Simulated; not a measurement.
# Al2O3 (R-3c): Ni_Al, q = +1, part 2 of 2

Aim: the structure, spin and electronic states of Ni_Al in Al2O3 (R-3c) with charge +1. The model is a cell of 80 host atoms with 1 Al taken out and 1 Ni put in.

Plane-wave PAW DFT, PBEsol; relaxation and single points of a defect supercell at fixed charge in a uniform background.

So far: Set-up; Geometry, PBEsol.

## 3. Single point

Level of this step: plane-wave PAW DFT, PBEsol; single point of a charged defect supercell on the structure relaxed with PBEsol; PAW set soft_1.

The relaxed structure is kept and the sampling changed to a 2×2×2 shifted mesh. This run also reports how far each state near the gap is spread, and the spin density at the nuclei.

The sampling is now a 2×2×2 shifted mesh.

qp1_M2.point/input.yaml reads:

```yaml
crystal:
  checkpoint: "../qp1_M2.relax.run"
  host: checkpoint
total_charge: 1
basis:
  ecutwfc: 420
  xc_grid: 2
hamiltonian:
  xc: pbesol
  pseudopotentials: { kind: paw, paw: { folder: soft_1 }, xc_functional: pbe }
kpoints:
  mp_grid: { grid: [2, 2, 2], shift: [0.5, 0.5, 0.5] }
magnetization:
  spin_polarized: true
  initial_magnetization: 2
  spin_locking: { lock_magnetization: hard }
scf:
  occupations: { method: fermi_dirac, width: 0.01 }
  max_iter: 80
output:
  forces: true
  eigenvalues: true
  charged_corrections:
    epsilon: [3.29, 3.29, 3.26]
    static_epsilon: [9.66, 9.66, 11.75]
    defect_position: [0.426023, 0.426023, 0.426023]
  eigenstates: { localisation: true }
  populations: true
  efg: {}
checkpoint:
  read: "../qp1_M2.relax.run"
  write: "../qp1_M2.point.run"
  compress: false
  write_wavefunctions: false
  write_every: 100000
```

Run with:

```
$ dft run input.yaml --threads 4 --pin off --max-ram 15073MiB --backend cpu --events-out ev --progress --plain --runs-dir out
```

Numbers of over 12 decimals in the logs are rounded to 6 here.

The program printed:

```text
[...]
crystal.checkpoint: the structure is that of <dir>, a `relax` run, at its step 12: its result, under pbesol at a charge of 1 e; 80 atoms read, 1 with a starting moment; crystal.structure_sha256 for this input is
[...]
Crystal: 80 atoms, lattice volume = 684.717 Å³
Basis set: ecut = 420 eV, 13355 PW (Γ), exchange–correlation on 144×144×144 points (8 copies of the dense FFT grid, shifted against one another)
Bands: 280, of which v1, the nominal top of the filled ones, is band 199 counted from 1 (198 counted from 0)
Symmetry: 1 space group operations
[...]
k-points: 4 of 8 (time reversal used)
[...]
Stability of the state it starts from, as read at its close in the collinear treatment: not read negative (Ritz values of 1 − χ₀K, real part plus size of imaginary part, from 0.88 to 1.3, by its mixing steps under no symmetry); [...]
Starting moments: Σ|m| = 2 μB on 1 of 80 sites; this step starts from the density that it was given
[...]
iter 1 solved again at ethr=3.78e-6 eV; its pass at ethr=3.10e-3 eV (dr2=1.50e-2 eV) is discarded
[...]
SCF iter  10: F=-49113.215114 eV  HF=-49113.215114 eV  |F-HF|=2.62e-8  |Δ(HF+E_count)|=   7.80e-9  Δρ=1.76e-6 (↑1.30e-6 ↓1.76e-6)  dr2=3.94e-8  dr2_m=4.40e-9  M=2.000 μB ∫|m|=2.205 μB  ethr=2.51e-11  ⟨swp⟩=10.2  Hψ=9120  notcnv=0
SCF 1 converged in 10 iterations: F = -49113.215114 eV  dr2 = 3.94e-8
[...]
SCF converged after 10 iterations
[...]
Magnetization: 2.0000 μB (200.0000 up, 198.0000 down)
Absolute magnetization: 2.2078 μB (∫|ρ↑−ρ↓|, with the PAW one-centre terms)
[...]
Per-site moments (μB) at R_I (Å): [(-0.000178072, 0.761694), (1.060425, 0.771973), (4.5394612671710206e-5, 0.766819), [... 77 left out ...]
Free energy (F): -49113.215114 eV
[...]
Internal energy: -49113.215026 eV  (E = F + TS)
E sigma→0 (E₀):  -49113.215070 eV
Entropy (-TS):   -0.000088 eV (-0.001 meV/atom)
Fermi energy:    8.162115 (↑ 8.688868, ↓ 7.703794) eV
[...]
--- Forces (eV/Å), atoms counted from 1 ---
  atom   1  Al    -0.03501742     0.00842900    -0.01470655
  atom   2  Ni     0.01903687    -0.05457794     0.02370624
  [... 15 atoms left out ...]
  atom  18  O      0.00428737     0.01057744     0.00806836
  [... 1 atom left out ...]
  atom  20  O      0.06174864     0.06236193    -0.00543140
  [... 4 atoms left out ...]
  atom  25  O     -0.02054120     0.01367445    -0.02049677
  atom  26  O     -0.06059042    -0.01231549     0.07649749
  [... 6 atoms left out ...]
  atom  33  Al    -0.00931866     0.02866026     0.02494602
  [... 13 atoms left out ...]
  atom  47  O     -0.00821675    -0.02043037    -0.01329805
  [... 1 atom left out ...]
  atom  49  O      0.00909887     0.05839552     0.03454666
  [... 3 atoms left out ...]
  atom  53  Al    -0.01523039    -0.02742900     0.05477290
  [... 27 atoms left out ...]
  max |Σ_I F_I| component: 2.38e-5 eV/Å
--- PAW observables at the nuclei: V_zz in 10²¹ V/m², potentials from the cell's mean, atoms counted from 1 ---
  atom   1  Al V_zz =    +0.943852   η = 0.1853   by run symmetry: allowed
            electrostatic potential = -1231.469912 V   contact ρ = 10081.740449 e/Å³   contact ρ_s (e/Å³): all electrons -0.011513, valence -0.011667
  atom   2  Ni V_zz =    +4.796786   η = 0.6009   by run symmetry: allowed
[...]
atom  18  O  V_zz =    -5.049161   η = 0.8616   by run symmetry: allowed
[...]
atom  20  O  V_zz =   +10.577812   η = 0.4485   by run symmetry: allowed
[...]
atom  25  O  V_zz =    +5.105424   η = 0.8526   by run symmetry: allowed
[...]
atom  26  O  V_zz =    +4.476191   η = 0.7977   by run symmetry: allowed
[...]
atom  33  Al V_zz =    +0.488325   η = 0.3442   by run symmetry: allowed
[...]
atom  47  O  V_zz =    +9.178223   η = 0.5600   by run symmetry: allowed
[...]
atom  49  O  V_zz =    -6.310697   η = 0.9278   by run symmetry: allowed
[...]
atom  53  Al V_zz =    +0.486894   η = 0.8206   by run symmetry: allowed
[...]
F Makov-Payne    = n/a  (the rows are of the electrons' constant alone; dft place-levels tells what screens the charge)
[...]
--- Band table (eV; the first three rows and the last of 8) ---
[...]
[... further k-points left out ...]
--- Löwdin populations: 80 sites ---
  site symbol       q [e]    m [muB]
     0     Al      1.7639    -0.0011
     1     Ni     16.6357     1.0029
  [... 15 atoms left out ...]
    17      O      6.7375     0.1267
  [... 1 atom left out ...]
    19      O      6.6726    -0.0206
  [... 4 atoms left out ...]
    24      O      6.7249     0.1441
    25      O      6.6527     0.3313
  [... 6 atoms left out ...]
    32     Al      1.7584    -0.0014
  [... 13 atoms left out ...]
    46      O      6.6725    -0.0276
  [... 1 atom left out ...]
    48      O      6.7070     0.2036
  [... 3 atoms left out ...]
    52     Al      1.7584    -0.0014
  [... 27 atoms left out ...]
  spilling = 0.007578 (of n_electrons = 398.000000)
```

Elapsed: 3 min, on 4 threads of Arm Neoverse V1, shared host; peak memory 4.1 GiB.

Under PBEsol at a 2×2×2 shifted mesh the largest force component on this structure is 0.08 eV/Å.

From eigenstates.tsv, first k-point; energies on the run's zero. The participation number counts the atoms that a state is spread over, of 80; bands count from 0.

| spin | band | energy (eV) | occupation | participation | largest share on | share |
| --- | --- | --- | --- | --- | --- | --- |
| down | 192 | 7.370 | 1.00 | 44.0 | O56 | 0.04 |
| down | 193 | 7.384 | 1.00 | 37.6 | O35 | 0.06 |
| down | 194 | 7.503 | 1.00 | 32.4 | Ni2 | 0.11 |
| down | 195 | 7.553 | 1.00 | 45.2 | Ni2 | 0.05 |
| down | 196 | 7.606 | 1.00 | 10.3 | Ni2 | 0.26 |
| down | 197 | 7.621 | 1.00 | 10.9 | Ni2 | 0.26 |
| down | 198 | 7.771 | 0.00 | 4.3 | Ni2 | 0.43 |
| down | 199 | 9.458 | 0.00 | 3.3 | Ni2 | 0.52 |
| down | 200 | 9.733 | 0.00 | 3.0 | Ni2 | 0.55 |
| down | 201 | 13.993 | 0.00 | 79.5 | O50 | 0.01 |
| down | 202 | 15.474 | 0.00 | 78.8 | O50 | 0.02 |
| up | 194 | 7.364 | 1.00 | 38.6 | O35 | 0.06 |
| up | 195 | 7.386 | 1.00 | 37.4 | O17 | 0.06 |
| up | 196 | 7.407 | 1.00 | 30.2 | O20 | 0.08 |
| up | 197 | 7.541 | 1.00 | 48.7 | O40 | 0.03 |
| up | 198 | 7.545 | 1.00 | 49.1 | O19 | 0.03 |
| up | 199 | 8.553 | 1.00 | 4.8 | Ni2 | 0.39 |
| up | 200 | 8.843 | 0.00 | 4.3 | Ni2 | 0.43 |
| up | 201 | 13.978 | 0.00 | 79.6 | O50 | 0.01 |
| up | 202 | 15.458 | 0.00 | 78.8 | O47 | 0.02 |
| up | 203 | 16.531 | 0.00 | 76.1 | O40 | 0.02 |
| up | 204 | 16.629 | 0.00 | 74.9 | Al52 | 0.02 |

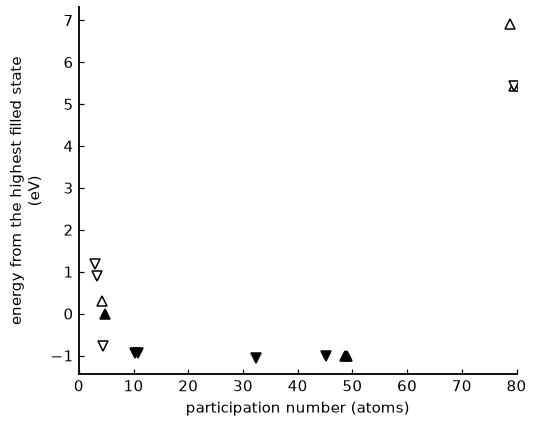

States next to the filling edge at the first k-point: energy against spread. Filled marks are occupied, open marks empty; triangles up and down are the spins.

Under PBEsol at the first k-point of a 2×2×2 shifted mesh, the highest filled state is spin up, spread over 5 of 80 atoms, and the lowest empty one, 0.78 eV below it, is spin down, spread over 4 of 80 atoms.

Löwdin populations of the atoms near the centre, and their excess over far atoms of the same element, which can also hold differences between inequivalent host sites (the log counts sites from 0):

| atom | distance from the centre (Å) | electrons | excess |
| --- | --- | --- | --- |
| Ni2 | 0.05 | 16.636 | - |
| O20 | 1.84 | 6.673 | -0.095 |
| O26 | 1.87 | 6.653 | -0.115 |
| O49 | 1.89 | 6.707 | -0.060 |
| O47 | 1.95 | 6.673 | -0.095 |
| O25 | 2.02 | 6.725 | -0.042 |
| O18 | 2.02 | 6.737 | -0.030 |
| Al1 | 2.68 | 1.764 | 0.026 |

The largest moments in the atoms' spheres: Ni2 1.06, O26 0.25, O49 0.15, O25 0.11, O18 0.10, O65 0.04 μB.

Contact couplings A = (2/3) μ0 ge μB gN μN ρs / (2S h), for each element's most abundant magnetic isotope:

```
atom  isotope  distance from the centre (Å)  contact spin density (e/Å³)  A (MHz)
 Ni2     61Ni                          0.05                        -1.66     49.3
 O26      17O                          1.87                        0.562    -25.2
 O49      17O                          1.89                        0.491    -22.1
 O25      17O                          2.02                        0.414    -18.6
 O18      17O                          2.02                        0.397    -17.8
Al41     27Al                          3.25                      -0.0362     -3.1
 O20      17O                          1.84                       0.0552     -2.5
Al21     27Al                          3.27                      -0.0286     -2.5
Al63     27Al                          2.83                      -0.0227     -2.0
Al33     27Al                          2.80                      -0.0211     -1.8
```

From the caveats of place-levels on the PBEsol run of this state at a 2×2×2 shifted mesh, each cut to its opening words:

- charge +1 (2 μB): it parts from the run at its places by a charge that spreads by about 1.5 Å along one vector (1.4 Å or more is wide), by its potential at epsilon [3.29, 3.29, [...]
- charge +1 (2 μB): its moments are held at its close (magnetization.spin_locking), by a field of 0.391 eV a Bohr magneton, and its energy and levels are of the state that this [...]

## 4. What came out

| Item | Value |
| --- | --- |
| charge | +1 |
| total moment | 2.00 μB, locked in the input |
| energy over the lowest state of this charge, uncorrected | 1.24 eV |
| energy gained in the first finished relaxation of this state as set up | 2.05 eV, from the randomly displaced start |
| largest displacement from the ideal sites | 0.07 Å |
| neighbours of Ni2 | O 1.87, O 1.88, O 1.91, O 1.91, O 1.99, O 2.01 Å |
| correction by place-levels, image charge and alignment (PBEsol) | 0.31 eV |
| move of Ni2 off its site | 0.05 Å |
| highest filled state at the first k-point | spin up, spread over 5 of 80 atoms |
| lowest empty state at the first k-point | 0.78 eV below it, spin down, spread over 4 of 80 atoms |
| largest moment in an atom's sphere | 1.06 μB on Ni2 |
| largest contact hyperfine coupling | 49 MHz (61Ni, Ni2) |

In words: At charge +1 the cell relaxes by 2.05 eV from its start (a figure that depends in part on that start) in its first finished relaxation; after the last one (PBEsol) atoms stand up to 0.07 Å from the ideal sites; at the first k-point the highest filled state is spread over 5 of 80 atoms and the lowest empty one lies 0.78 eV below it. place-levels (PBEsol) holds charge +1 at 0 μB (lowest), 2 μB (1.22 eV over the lowest) and 4 μB (2.03 eV over the lowest), and puts (+1/0) at 1.36 eV above the valence top, with a gap of 6.04 eV. Another run of this charge, with another spin or start, lies 1.24 eV lower under PBEsol at a 2×2×2 shifted mesh, so this is not the ground state. The energy fell by 2.052 eV from the randomly displaced start; against the sites as typed, O25 ends farthest off, by 0.07 Å, once the mean shift is taken out. What this leaves open: PBEsol makes the gap too small and tends to spread out bound carriers.

[Logs are printed without paths, hosts, clocks, repeated set-up lines and the standing remarks that a program may print on its own settings, such as how far it seeks lower states.]

[Hosts, paths, dates, database ids (printed as entryN), source tags and the programs' standing remarks are cut or masked in the printed files.]

[A defect's name tells the site on which it was built; relaxed atoms can leave that site.]

[For some hosts the program warned that the k-mesh of the response run may be too coarse for force constants and the static dielectric constant; such warnings are not shown here.]
